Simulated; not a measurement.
# YbAs (Fm-3m): electron–phonon coupling and resistivity

The plan: relax YbAs (Fm-3m), check its phonons, and, if the lattice is stable, compute its Eliashberg function and ρ(T).

Program: an electronic-structure code. Level of theory: DFT PBE, scalar-relativistic, plane waves, PAW. Results are calculated unless marked as measured.

**What experiment says.**

“Thermal Properties of Heavy Fermion Compound YbP” (2001, arxiv:cond-mat/0107085) quotes from earlier work for YbAs (earlier literature measurement): Sommerfeld coefficient γ (electronic specific heat coefficient) 270 mJ/(mol K²).

### 1. The structure

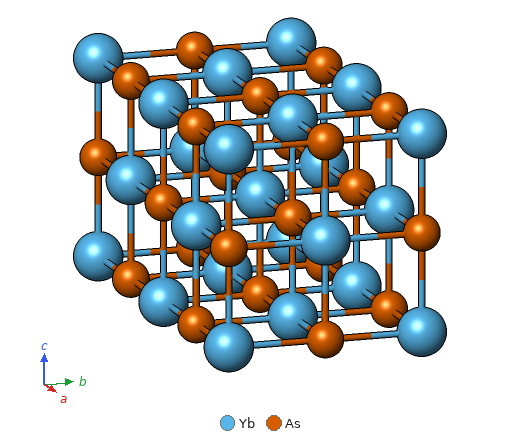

The starting structure, seen slightly off an axis (ytterbium blue, arsenic orange). 2×1×1 cells are drawn. This picture shows the conventional cell, with its axes. Some periodic images of atoms are drawn too.

### 2. Relaxing cell and atoms

The structure is brought to rest under this functional.

input.yaml reads:

```yaml
crystal:
  lattice:
    - [0.0, 2.849, 2.849]
    - [2.849, 0.0, 2.849]
    - [2.849, 2.849, 0.0]
  atoms:
    - { symbol: Yb, position: [0.0, 0.0, 0.0] }
    - { symbol: As, position: [0.5, 0.5, 0.5] }
kpoints:
  mp_grid: { grid: [10, 10, 10] }
hamiltonian:
  xc: pbe
scf:
  occupations: { method: gaussian, width: 0.1 }
output:
  forces: true
  stress: true
  eigenvalues: true
relax:
  adjacent_minimum: "off"
  f_tol: 0.005
  max_steps: 80
  cell: { stress_tol: 0.05 }
```

The run is started by

```
$ dft run input.yaml --threads 4 --pin off --max-ram 10240MiB --backend cpu --events-out ev --progress --plain --runs-dir out
```

Numbers of over 12 decimals in the logs are rounded to 6 here.

The program printed:

```text
Engine: dft, aarch64-unknown-linux-gnu
Pseudopotentials: kind: paw
Pseudopotential: Yb, paw, valence charge 24, recommended cutoff 420 eV (normal), Yb.paw
Pseudopotential: As, paw, valence charge 15, recommended cutoff 420 eV (normal), As.paw
Functional definition: PBE
  parameter kappa = 0.804
  parameter beta = 0.066725
  exchange = pbe_x(kappa = kappa, mu = beta*pi^2/3)
  correlation = pbe_c(beta = beta)
Crystal: 2 atoms, lattice volume = 46.250 Å³
Basis set: ecut = 420 eV, 893 PW (Γ), exchange–correlation on 54×54×54 points (8 copies of the dense FFT grid, shifted against one another)
Bands: 24, of which v1, the nominal top of the filled ones, is band 20 counted from 1 (19 counted from 0)
Symmetry: 48 space group operations
Space group: Fm-3m (ITA 225), of the structure as read, at distance tolerance 3.6e-5 Å
k-points: 47 of 1000
Non-local potential: Yb, projectors of the file, l = 0: 3, l = 1: 2, l = 2: 2, l = 3: 3
Non-local potential: As, projectors of the file, l = 0: 2, l = 1: 2, l = 2: 3, l = 3: 1
PAW form: soft (Blöchl's): semilocal exchange-correlation on the pseudo side does not see the compensation charge
PAW one-centre angular grid: Yb, 590 points (default); XC on 64 Gauss nodes
PAW one-centre angular grid: As, 590 points (default); XC on 64 Gauss nodes
Initial density: superposition of atomic densities (neutral atoms: chi_scale 0, normalization atom), corrected by the library's trained network
Initial wavefunctions: pseudopotential atomic-orbital guess
Functional: x = pbe(κ = 0.804, μ = 0.219515), c = pbe(β = 0.066725)
SCF iter   1: F=—  HF=-18653.401125 eV  |F-HF|=—  |Δ(HF+E_count)|=         —  Δρ=4.95e-3  dr2=1.05e-2  ethr=1.77e-3  ⟨swp⟩=5.3  Hψ=4663  notcnv=0
preconditioner: auto → Kerker (q_TF=auto, 2.652 Å⁻¹)  [metal: Δε(μ)=0.023 eV  Ē_g=10.927 eV  σ=0.100 eV  W_gap=0.13  n_scr=14 (ndim 8)  ℏωp=28.4 eV  f_vac=0.000  D(μ)=3.01/eV (n_scr^D=26)]
SCF iter   2: F=—  HF=-18653.397985 eV  |F-HF|=—  |Δ(HF+E_count)|=   3.14e-3  Δρ=2.99e-3  dr2=4.06e-3  ethr=2.70e-5  ⟨swp⟩=2.0  Hψ=2418  notcnv=0
SCF iter   3: F=—  HF=-18653.397573 eV  |F-HF|=—  |Δ(HF+E_count)|=   4.12e-4  Δρ=8.12e-4  dr2=2.56e-4  ethr=1.04e-5  ⟨swp⟩=2.4  Hψ=1753  notcnv=0
SCF iter   4: F=—  HF=-18653.397525 eV  |F-HF|=—  |Δ(HF+E_count)|=   4.84e-5  Δρ=2.15e-4  dr2=2.52e-5  ethr=6.56e-7  ⟨swp⟩=2.3  Hψ=1901  notcnv=0
SCF iter   5: F=—  HF=-18653.397509 eV  |F-HF|=—  |Δ(HF+E_count)|=   1.54e-5  Δρ=7.85e-5  dr2=3.50e-6  ethr=6.47e-8  ⟨swp⟩=2.0  Hψ=2033  notcnv=0
SCF iter   6: F=—  HF=-18653.397511 eV  |F-HF|=—  |Δ(HF+E_count)|=   2.00e-6  Δρ=3.92e-5  dr2=6.76e-7  ethr=8.97e-9  ⟨swp⟩=2.4  Hψ=2072  notcnv=0
SCF iter   7: F=—  HF=-18653.397511 eV  |F-HF|=—  |Δ(HF+E_count)|=   6.03e-7  Δρ=2.32e-5  dr2=1.56e-7  ethr=1.73e-9  ⟨swp⟩=2.0  Hψ=1989  notcnv=0
SCF iter   8: F=-18653.397510 eV  HF=-18653.397510 eV  |F-HF|=4.15e-8  |Δ(HF+E_count)|=   6.05e-7  Δρ=7.01e-6  dr2=2.26e-8  ethr=2.56e-10  ⟨swp⟩=7.0  Hψ=6250  notcnv=0
SCF 1 converged in 8 iterations: F = -18653.397510 eV  dr2 = 2.26e-8
  greatest PAW one-centre occupation: 0.999 electrons in one spin orbital (limit 2), on the As atom at site 1 (counted from 0), in its partial waves of l = 2
relax step   1: F+E_penalty+E_count = -18653.39750989 eV  Δ(F+E_penalty+E_count) = +0.000e0 eV  max|allowed force component| = 4.799e-30 eV/Å  Δτ_max = 0.0000 Å  P = +3.646 GPa  Ω = 46.250 Å³  (8 SCF iters, dr2 threshold 1.00e-7 eV, accepted)
Crystal: 2 atoms, lattice volume = 50.838 Å³
Basis set: ecut = 420 eV, 965 PW (Γ), exchange–correlation on 54×54×54 points (8 copies of the dense FFT grid, shifted against one another)
Initial density: handed on by an earlier stage of this run
Initial wavefunctions: those handed on with the density
iter 1 solved again at ethr=1.39e-3 eV; its pass at ethr=3.10e-3 eV (dr2=5.44e-1 eV) is discarded
SCF iter   1: F=—  HF=-18653.465840 eV  |F-HF|=—  |Δ(HF+E_count)|=         —  Δρ=3.46e-2  dr2=5.43e-1  ethr=1.39e-3  ⟨swp⟩=1.6  Hψ=7999  notcnv=0
preconditioner: auto → Kerker (q_TF=auto, 2.610 Å⁻¹)  [metal: Δε(μ)=0.020 eV  Ē_g=10.883 eV  σ=0.100 eV  W_gap=0.11  n_scr=14 (ndim 8)  ℏωp=27.1 eV  f_vac=0.000  D(μ)=2.64/eV (n_scr^D=26)]
SCF iter   2: F=—  HF=-18653.419279 eV  |F-HF|=—  |Δ(HF+E_count)|=   4.66e-2  Δρ=1.36e-2  dr2=8.65e-2  ethr=1.39e-3  ⟨swp⟩=1.6  Hψ=1462  notcnv=0
SCF iter   3: F=—  HF=-18653.413222 eV  |F-HF|=—  |Δ(HF+E_count)|=   6.06e-3  Δρ=1.11e-3  dr2=1.13e-3  ethr=2.22e-4  ⟨swp⟩=1.4  Hψ=1729  notcnv=0
SCF iter   4: F=—  HF=-18653.413273 eV  |F-HF|=—  |Δ(HF+E_count)|=   5.19e-5  Δρ=5.52e-4  dr2=2.36e-4  ethr=2.90e-6  ⟨swp⟩=2.9  Hψ=2399  notcnv=0
SCF iter   5: F=—  HF=-18653.413421 eV  |F-HF|=—  |Δ(HF+E_count)|=   1.47e-4  Δρ=3.13e-4  dr2=3.45e-5  ethr=6.04e-7  ⟨swp⟩=2.0  Hψ=2034  notcnv=0
SCF iter   6: F=—  HF=-18653.413438 eV  |F-HF|=—  |Δ(HF+E_count)|=   1.73e-5  Δρ=1.52e-4  dr2=1.17e-5  ethr=8.84e-8  ⟨swp⟩=2.5  Hψ=2027  notcnv=0
SCF iter   7: F=—  HF=-18653.413436 eV  |F-HF|=—  |Δ(HF+E_count)|=   1.66e-6  Δρ=4.12e-5  dr2=1.20e-6  ethr=3.01e-8  ⟨swp⟩=2.1  Hψ=1695  notcnv=0
SCF iter   8: F=—  HF=-18653.413437 eV  |F-HF|=—  |Δ(HF+E_count)|=   2.31e-7  Δρ=5.86e-5  dr2=1.29e-6  ethr=5.13e-10  ⟨swp⟩=9.0  Hψ=7020  notcnv=0
SCF iter   9: F=-18653.413436 eV  HF=-18653.413436 eV  |F-HF|=2.42e-9  |Δ(HF+E_count)|=   9.43e-8  Δρ=4.19e-6  dr2=1.09e-8  ethr=5.13e-10  ⟨swp⟩=4.9  Hψ=5786  notcnv=0
SCF 2 converged in 9 iterations: F = -18653.413436 eV  dr2 = 1.09e-8
relax step   2: F+E_penalty+E_count = -18653.41343649 eV  Δ(F+E_penalty+E_count) = -1.593e-2 eV  max|allowed force component| = 3.123e-31 eV/Å  Δτ_max = 0.0000 Å  P = -2.040 GPa  Ω = 50.838 Å³  energy of the carried Pulay correction = -5.674e-4 eV  (9 SCF iters, dr2 threshold 2.00e-7 eV, accepted)
Crystal: 2 atoms, lattice volume = 49.091 Å³
Basis set: ecut = 420 eV, 941 PW (Γ), exchange–correlation on 54×54×54 points (8 copies of the dense FFT grid, shifted against one another)
iter 1 solved again at ethr=1.86e-4 eV; its pass at ethr=3.10e-3 eV (dr2=7.24e-2 eV) is discarded
SCF iter   1: F=—  HF=-18653.432017 eV  |F-HF|=—  |Δ(HF+E_count)|=         —  Δρ=1.27e-2  dr2=7.04e-2  ethr=1.86e-4  ⟨swp⟩=1.9  Hψ=7306  notcnv=0
preconditioner: auto → Kerker (q_TF=auto, 2.626 Å⁻¹)  [metal: Δε(μ)=0.019 eV  Ē_g=10.702 eV  σ=0.100 eV  W_gap=0.11  n_scr=14 (ndim 8)  ℏωp=27.5 eV  f_vac=0.000  D(μ)=4.02/eV (n_scr^D=58)]
SCF iter   2: F=—  HF=-18653.427113 eV  |F-HF|=—  |Δ(HF+E_count)|=   4.90e-3  Δρ=5.94e-3  dr2=1.58e-2  ethr=1.81e-4  ⟨swp⟩=1.2  Hψ=1157  notcnv=0
SCF iter   3: F=—  HF=-18653.426019 eV  |F-HF|=—  |Δ(HF+E_count)|=   1.09e-3  Δρ=9.57e-4  dr2=6.32e-4  ethr=4.05e-5  ⟨swp⟩=1.1  Hψ=1185  notcnv=0
SCF iter   4: F=—  HF=-18653.426098 eV  |F-HF|=—  |Δ(HF+E_count)|=   7.90e-5  Δρ=4.10e-4  dr2=4.23e-5  ethr=1.62e-6  ⟨swp⟩=2.4  Hψ=2059  notcnv=0
SCF iter   5: F=—  HF=-18653.426113 eV  |F-HF|=—  |Δ(HF+E_count)|=   1.50e-5  Δρ=1.03e-4  dr2=9.93e-6  ethr=1.08e-7  ⟨swp⟩=2.4  Hψ=1996  notcnv=0
SCF iter   6: F=—  HF=-18653.426112 eV  |F-HF|=—  |Δ(HF+E_count)|=   6.52e-7  Δρ=7.52e-5  dr2=3.16e-6  ethr=2.55e-8  ⟨swp⟩=1.5  Hψ=1469  notcnv=0
SCF iter   7: F=-18653.426112 eV  HF=-18653.426112 eV  |F-HF|=1.28e-7  |Δ(HF+E_count)|=   2.47e-7  Δρ=1.58e-5  dr2=7.25e-8  ethr=5.13e-10  ⟨swp⟩=6.6  Hψ=7490  notcnv=0
SCF 3 converged in 7 iterations: F = -18653.426112 eV  dr2 = 7.25e-8
relax step   3: F+E_penalty+E_count = -18653.42611153 eV  Δ(F+E_penalty+E_count) = -1.268e-2 eV  max|allowed force component| = 1.315e-29 eV/Å  Δτ_max = 0.0000 Å  P = -0.190 GPa  Ω = 49.091 Å³  energy of the carried Pulay correction = -3.577e-4 eV  (7 SCF iters, dr2 threshold 2.00e-7 eV, accepted)
[...]
relax step   4: F+E_penalty+E_count = -18653.42622842 eV  Δ(F+E_penalty+E_count) = -1.169e-4 eV  max|allowed force component| = 7.100e-30 eV/Å  Δτ_max = 0.0000 Å  P = +0.013 GPa  Ω = 48.918 Å³  energy of the carried Pulay correction = -3.366e-4 eV  (6 SCF iters, dr2 threshold 9.05e-8 eV, accepted)
Basis set: ecut = 420 eV, 941 PW (Γ), exchange–correlation on 60×60×60 points (8 copies of the dense FFT grid, shifted against one another)
Initial wavefunctions: pseudopotential atomic-orbital guess (no wavefunctions were taken with the density)
iter 1 solved again at ethr=8.83e-8 eV; its pass at ethr=3.10e-3 eV (dr2=3.44e-5 eV) is discarded
SCF iter   1: F=—  HF=-18653.426592 eV  |F-HF|=—  |Δ(HF+E_count)|=         —  Δρ=5.06e-5  dr2=1.72e-7  ethr=8.83e-8  ⟨swp⟩=4.2  Hψ=8857  notcnv=0
preconditioner: auto → Kerker (q_TF=auto, 2.627 Å⁻¹)  [metal: Δε(μ)=0.018 eV  Ē_g=10.771 eV  σ=0.100 eV  W_gap=0.10  n_scr=14 (ndim 8)  ℏωp=27.6 eV  f_vac=0.000  D(μ)=3.43/eV (n_scr^D=26)]
SCF iter   2: F=—  HF=-18653.426596 eV  |F-HF|=—  |Δ(HF+E_count)|=   4.66e-6  Δρ=3.18e-5  dr2=1.70e-7  ethr=4.42e-10  ⟨swp⟩=2.9  Hψ=2175  notcnv=0
SCF iter   3: F=—  HF=-18653.426597 eV  |F-HF|=—  |Δ(HF+E_count)|=   9.07e-7  Δρ=1.17e-5  dr2=7.21e-8  ethr=4.37e-10  ⟨swp⟩=2.1  Hψ=1990  notcnv=0
SCF iter   4: F=—  HF=-18653.426597 eV  |F-HF|=—  |Δ(HF+E_count)|=   6.57e-9  Δρ=4.67e-6  dr2=1.06e-8  ethr=1.85e-10  ⟨swp⟩=2.2  Hψ=2019  notcnv=0
SCF iter   5: F=—  HF=-18653.426597 eV  |F-HF|=—  |Δ(HF+E_count)|=   3.87e-9  Δρ=1.51e-6  dr2=9.11e-10  ethr=2.73e-11  ⟨swp⟩=2.3  Hψ=1889  notcnv=0
SCF iter   6: F=—  HF=-18653.426597 eV  |F-HF|=—  |Δ(HF+E_count)|=  2.18e-10  Δρ=4.91e-7  dr2=1.52e-10  ethr=2.34e-12  ⟨swp⟩=2.1  Hψ=1869  notcnv=0
SCF iter   7: F=-18653.426597 eV  HF=-18653.426597 eV  |F-HF|=7.28e-12  |Δ(HF+E_count)|=  1.46e-11  Δρ=1.01e-7  dr2=7.21e-12  ethr=1.00e-12  ⟨swp⟩=6.0  Hψ=7148  notcnv=0
SCF 5 converged in 7 iterations: F = -18653.426597 eV  dr2 = 7.21e-12
relax step   5: F+E_penalty+E_count = -18653.42659735 eV  Δ(F+E_penalty+E_count) = -3.689e-4 eV  max|allowed force component| = 9.861e-31 eV/Å  Δτ_max = 0.0000 Å  P = +0.017 GPa  Ω = 48.918 Å³  stress off target by 1.72e-2 GPa  SCF on the basis re-selected at this cell (its energy is not comparable with the rows above)  (7 SCF iters)
basis re-selected at this cell: Δ(F+E_penalty+E_count) = -3.689e-4 eV, ΔP = +0.005 GPa vs the last step (what re-selecting the basis moved, of the pressure what is left beyond the Pulay correction that the steps carried, after the strain that the cell walked since its last selection, with what the two solves' SCF thresholds leave and, on support functions, any second-order correction that the steps lacked; it is no measure of the basis error at this ecutwfc). The dense FFT grid was sized anew with the basis: this SCF ran on 30×30×30 points, the steps before it on 27×27×27, so part of this shift can come from that change (see relax.cell in the input reference). [rest of the remark cut]
SCF converged after 7 iterations
Free energy (F): -18653.426597 eV
Harris-Foulkes:  -18653.426597 eV  (|F-HF|=7.28e-12)
Internal energy: -18653.409469 eV  (E = F + TS)
E sigma→0 (E₀):  -18653.418033 eV
Entropy (-TS):   -0.017128 eV (-8.564 meV/atom)
Fermi energy:    11.484458 eV
--- Per-component energies (eV) ---
  E_band       = -167.392345
  E_kinetic    = 465.514746
  E_local      = -7482.347670  (includes V_loc(G=0)·N_el)
  E_nonlocal   = -139.051463
  E_hartree    = 3455.341626
  E_xc         = -246.902714
  E_vxc        = -288.397666  (∫ρ·V_xc dr)
  E_paw        = -9178.445782  (= ΣΔE_a)
  E_vpaw       = 366.206490  (= ΣTr[D̂ρ^β])
  E_aug_tail   = 0.000012  (compensation charges beyond the density's cutoff)
  E_ewald      = -5527.518224
  E_smearing   = -0.017128  (= −TS)
  E_closure    = 0.000000  (closes the sum)
  Σ components = -18653.426597   (vs F -18653.426597, Δ=0.00e0)
--- Forces (eV/Å), atoms counted from 1 ---
  atom   1  Yb     0.00000000    -0.00000000    -0.00000000
  atom   2  As    -0.00000000     0.00000000    -0.00000000
  max |Σ_I F_I| component: 1.71e-30 eV/Å
--- Stress (GPa, compression-positive) ---
        0.017184      -0.000000      -0.000000
       -0.000000       0.017184      -0.000000
       -0.000000      -0.000000       0.017184
  P = ⅓ Tr σ = 0.0172 GPa (0.172 kbar)
--- Band table (eV; the first three rows and the last of 47) ---
  k-point 0: bands = [... 16 lower, 11.1742, 12.9379, 12.9379, 12.9379, 14.4352, 14.4352, 14.4352, 15.3421]
  k-point 1: bands = [... 16 lower, 11.1744, 12.1014, 12.5077, 12.5077, 14.5992, 14.6633, 14.6633, 15.9542]
  k-point 2: bands = [... 16 lower, 11.1750, 11.3611, 11.8385, 11.8385, 14.7178, 15.1600, 15.1600, 17.1970]
  k-point 46: bands = [... 16 lower, 11.1298, 11.1492, 11.2100, 11.2706, 14.9354, 16.1529, 16.5792, 18.1876]
--- Relaxed structure (4 steps of the walk, 4 accepted, 1 SCFs on fresh bases) ---
  F+E_penalty+E_count = -18653.42659735 eV   max|allowed force component| = 9.861e-31 eV/Å   (the final SCF, on the basis selected at the relaxed cell)
  cell:  # Å, volume = 48.9178 Å³
    - [0, 2.902768, 2.902768]
    - [2.902768, 0, 2.902768]
    - [2.902768, 2.902768, 0]
  atoms:
    - { symbol: Yb, position: [0, 0, 0] }
    - { symbol: As, position: [0.5, 0.5, 0.5] }
```

Run time: 4.3 s. Hardware: 4 threads of Arm Neoverse V2, shared host; peak memory 0.41 GiB.

Step by step:

```csv
step,energy less that of the first step (eV),largest force component (eV/Å),pressure (GPa),volume (Å³)
1,0.0000,0.0000,3.65,46.25
2,-0.0159,0.0000,-2.04,50.84
3,-0.0286,0.0000,-0.19,49.09
4,-0.0287,0.0000,0.01,48.92
5*,-0.0291,0.0000,0.02,48.92
```

Relaxation steps marked * repeat the geometry before them on a plane-wave basis chosen anew for their cell, so energy and pressure can jump there.

Forces are held to the 48 operations that the run works with; a distortion that breaks them can't arise in this run.

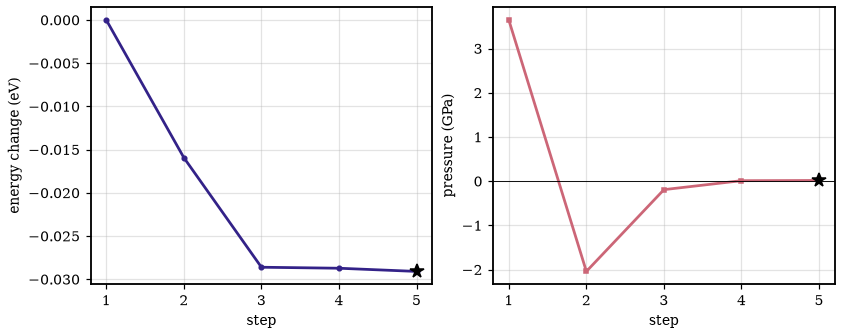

Energy and pressure along the relaxation. Stars mark steps on a basis chosen anew.

```csv
"conventional cell, symmetrised",before,after,change
a (Å),5.698,5.806,+1.9 %
b (Å),5.698,5.806,+1.9 %
c (Å),5.698,5.806,+1.9 %
volume (Å³/atom),23.12,24.46,+5.8 %
```

Final coordinates:

```
Yb As
1.0
     0.00000    2.90277    2.90277
     2.90277    0.00000    2.90277
     2.90277    2.90277    0.00000
Yb As
1 1
Direct
  0.00000 0.00000 0.00000
  0.50000 0.50000 0.50000
```

Numbers from this step:

```yaml
pressure: 0.01718 GPa
volume_per_atom: 24.46 Å³
metallic_on_mesh: yes
gap_on_the_k_mesh: 0 eV
```

The largest force is now zero by symmetry and the largest stress component 0.017 GPa, small enough for phonons.

[end of part 1 of 3]

[Logs are printed without paths, hosts, clocks, repeated set-up lines and the standing remarks that a program may print on its own settings, such as how far it seeks lower states.]

[Hosts, paths, dates, database ids (printed as entryN), source tags and the programs' standing remarks are cut or masked in the printed files.]
